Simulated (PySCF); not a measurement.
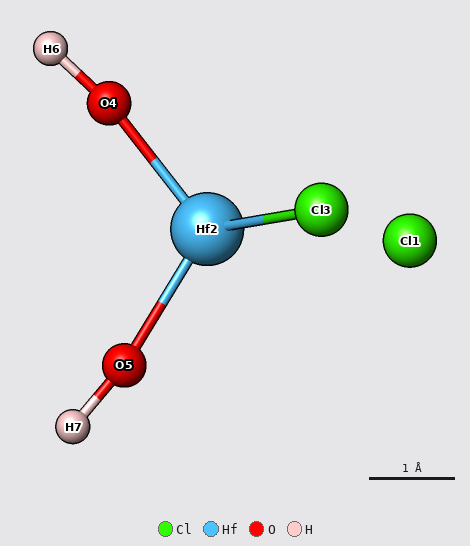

The input geometry (ball-and-stick view, seen at a tilt; atoms are numbered from 1 in the order of the input). Sticks mark near contacts.

## Single-point calculation of HfH2Cl2O2

The run: single-point calculation of HfH2Cl2O2. Method and program: CAM-B3LYP/def2-SVP, RKS, core potentials def2-svp (PySCF 2.14.0).

A bond length was changed on purpose from its optimised value.

## Output
```
PySCF version 2.14.0

[INPUT] num. atoms = 7
[INPUT] num. electrons = 64
[INPUT] charge = 0
[INPUT] spin (= nelec alpha-beta = 2S) = 0
[INPUT] symmetry False subgroup None
[INPUT] Mole.unit = bohr
[INPUT] Symbol           X                Y                Z      unit          X                Y                Z       unit  Magmom
[INPUT]  1 Cl    -2.700443166691  -3.591975001966   0.024017766072 AA   -5.103098000000  -6.787849000000   0.045387000000 Bohr   0.0
[INPUT]  2 Hf     0.098689962305  -0.403750040856  -0.023700259745 AA    0.186497000000  -0.762977000000  -0.044787000000 Bohr   0.0
[INPUT]  3 Cl     2.292699954602  -1.246870098990  -0.201239743186 AA    4.332575000000  -2.356243000000  -0.380288000000 Bohr   0.0
[INPUT]  4 O     -0.257229867165   0.704789960136  -1.520890229880 AA   -0.486094000000   1.331860000000  -2.874066000000 Bohr   0.0
[INPUT]  5 O     -0.055410145755   0.574120231443   1.593960077518 AA   -0.104710000000   1.084930000000   3.012148000000 Bohr   0.0
[INPUT]  6 H     -0.457210168589   1.368979857118  -2.172410036901 AA   -0.864002000000   2.586997000000  -4.105260000000 Bohr   0.0
[INPUT]  7 H     -0.165190074870   1.177699758219   2.321450152471 AA   -0.312164000000   2.225530000000   4.386905000000 Bohr   0.0

nuclear repulsion = 255.552782898629
number of shells = 46
number of NR pGTOs = 191
number of NR cGTOs = 106
basis = def2-svp
ecp = {'Hf': 'def2-svp'}

******** <class 'pyscf.dft.rks.RKS'> ********
method = RKS
initial guess = minao
damping factor = 0
level_shift factor = 0
DIIS = <class 'pyscf.scf.diis.CDIIS'>
diis_start_cycle = 1
diis_space = 8
diis_damp = 0
SCF conv_tol = 1e-10
SCF conv_tol_grad = None
SCF max_cycles = 50
direct_scf = True
direct_scf_tol = 1e-13
XC library pyscf.dft.libxc version 7.0.0
    S. Lehtola, C. Steigemann, M. J.T. Oliveira, and M. A.L. Marques.,  SoftwareX 7, 1–5 (2018)
XC functionals = cam-b3lyp
    T. Yanai, D. P. Tew, and N. C. Handy.,  Chem. Phys. Lett. 393, 51 (2004)
radial grids:
    Treutler-Ahlrichs [JCP 102, 346 (1995); DOI:10.1063/1.469408] (M4) radial grids

becke partition: Becke, JCP 88, 2547 (1988); DOI:10.1063/1.454033
pruning grids: <function nwchem_prune>
grids dens level: 5
symmetrized grids: False
atomic radii adjust function: <function treutler_atomic_radii_adjust>
small_rho_cutoff = 0
Set gradient conv threshold to 1e-05
Initial guess from minao.
tot grids = 269592
init E= -1106.81915588326
  HOMO = -0.473401936266361  LUMO = -0.341947873027638  gap/eV = 3.57705
cycle= 1 E= -1119.48897784386  delta_E= -12.7  |g|= 1.08  |ddm|= 7.61
  HOMO = -0.104137223263907  LUMO = -0.0839717732315918  gap/eV = 0.54873
cycle= 2 E= -1118.9765811145  delta_E= 0.512  |g|= 1.78  |ddm|= 2.46
  HOMO = -0.262342080112151  LUMO = -0.0628808945631584  gap/eV = 5.42762
cycle= 3 E= -1119.70280372199  delta_E= -0.726  |g|= 0.312  |ddm|=    2
  HOMO = -0.228517453421023  LUMO = -0.113816997330823  gap/eV = 3.12116
cycle= 4 E= -1119.73674522843  delta_E= -0.0339  |g|= 0.0898  |ddm|= 0.576
  HOMO = -0.247045659274644  LUMO = -0.104709518723006  gap/eV = 3.87316
cycle= 5 E= -1119.73892640612  delta_E= -0.00218  |g|= 0.0292  |ddm|= 0.129
  HOMO = -0.245664916021379  LUMO = -0.10128103666139  gap/eV = 3.92889
cycle= 6 E= -1119.73913380207  delta_E= -0.000207  |g|= 0.0118  |ddm|= 0.0425
  HOMO = -0.250175588673034  LUMO = -0.100453340212872  gap/eV = 4.07415
cycle= 7 E= -1119.7391970649  delta_E= -6.33e-05  |g|= 0.0031  |ddm|= 0.0233
  HOMO = -0.250142717475961  LUMO = -0.100153182961452  gap/eV = 4.08142
cycle= 8 E= -1119.73920363754  delta_E= -6.57e-06  |g|= 0.000939  |ddm|= 0.00786
  HOMO = -0.250447509321978  LUMO = -0.100236660947749  gap/eV = 4.08745
cycle= 9 E= -1119.73920578424  delta_E= -2.15e-06  |g|= 0.00042  |ddm|= 0.00563
  HOMO = -0.250350030999776  LUMO = -0.100249877271111  gap/eV = 4.08443
cycle= 10 E= -1119.73920648474  delta_E= -7e-07  |g|= 0.000227  |ddm|= 0.00374
  HOMO = -0.250405791385492  LUMO = -0.100242741265682  gap/eV = 4.08614
cycle= 11 E= -1119.73920671008  delta_E= -2.25e-07  |g|= 9.93e-05  |ddm|= 0.0024
  HOMO = -0.250412957945298  LUMO = -0.10023874020699  gap/eV = 4.08645
cycle= 12 E= -1119.73920677531  delta_E= -6.52e-08  |g|= 5.07e-05  |ddm|= 0.0016
  HOMO = -0.250403252995172  LUMO = -0.100241128678764  gap/eV = 4.08612
cycle= 13 E= -1119.73920678085  delta_E= -5.54e-09  |g|= 3.28e-05  |ddm|= 0.000414
  HOMO = -0.250402623923776  LUMO = -0.100241127813265  gap/eV = 4.08610
cycle= 14 E= -1119.73920678172  delta_E= -8.64e-10  |g|= 8.69e-06  |ddm|= 0.00015
  HOMO = -0.25040161184482  LUMO = -0.10024058935217  gap/eV = 4.08609
cycle= 15 E= -1119.73920678182  delta_E= -1.03e-10  |g|= 4.05e-06  |ddm|= 6.38e-05
  HOMO = -0.250401827120001  LUMO = -0.10024052913962  gap/eV = 4.08610
cycle= 16 E= -1119.73920678182  delta_E= -6.14e-12  |g|= 2.41e-06  |ddm|= 5.23e-06
  HOMO = -0.250401524420387  LUMO = -0.100240796017718  gap/eV = 4.08608
```

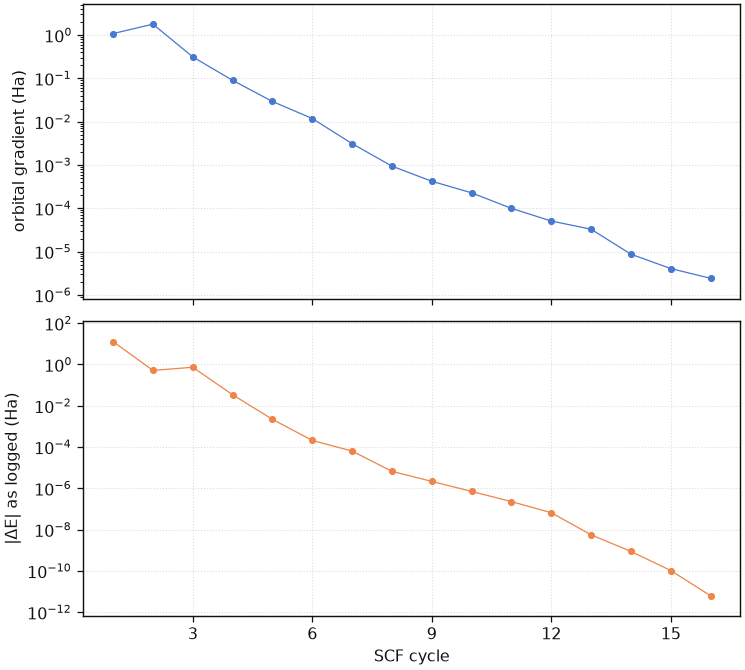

Convergence of the self-consistent field: orbital gradient and size of the energy change against the SCF cycle. The residual falls almost steadily, with no more than small rises.

```
Extra cycle  E= -1119.73920678183  delta_E= -2.5e-12  |g|= 3.72e-06  |ddm|= 5.77e-06
converged SCF energy = -1119.73920678183
total energy: -1119.73920678 hartree
```

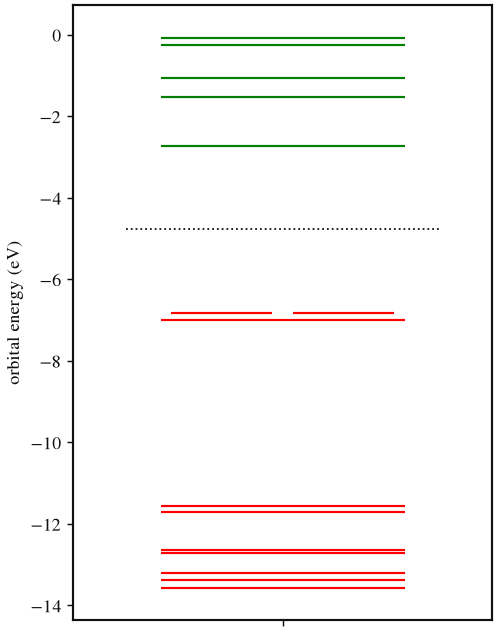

Orbital energies near the frontier; the dotted line parts filled from empty levels, and levels within 0.02 eV of each other stand side by side. Highest filled −6.81 eV, lowest empty −2.73 eV, 4.08 eV apart.

This output came from the following input.

## Input (job.py)
```python
from pyscf import gto, dft

mol = gto.M(
    atom='''
Cl    -5.103098    -6.787849     0.045387
Hf     0.186497    -0.762977    -0.044787
Cl     4.332575    -2.356243    -0.380288
O     -0.486094     1.331860    -2.874066
O     -0.104710     1.084930     3.012148
H     -0.864002     2.586997    -4.105260
H     -0.312164     2.225530     4.386905
''',
    ecp={'Hf': 'def2-svp'},
    charge=0,
    unit='bohr',
    basis='def2-svp',
    spin=0,
    max_memory=1860,
    verbose=4,
)

calc0 = dft.RKS(mol)
calc0.xc = 'cam-b3lyp'
calc0.grids.level = 5
calc0.conv_tol = 1e-10
calc0.kernel()
if not calc0.converged:
    calc0 = calc0.newton().run(calc0.mo_coeff, calc0.mo_occ)

etot = calc0.e_tot
print(f'total energy: {etot:.8f} hartree')
```

Command:
```bash
OMP_NUM_THREADS=1 python job.py
```

## Key numbers

| quantity | value |
| --- | --- |
| outcome | converged |
| total energy | −1119.739207 hartree |
| basis functions | 106 |
| HOMO | −6.81 eV |
| LUMO | −2.73 eV |
| dipole moment | 11.35 D |
| hardware | 1 thread of Arm Neoverse V1, 24 GiB of memory available, shared host |
| wall time | 52 s |
| peak memory | 0.57 GiB |
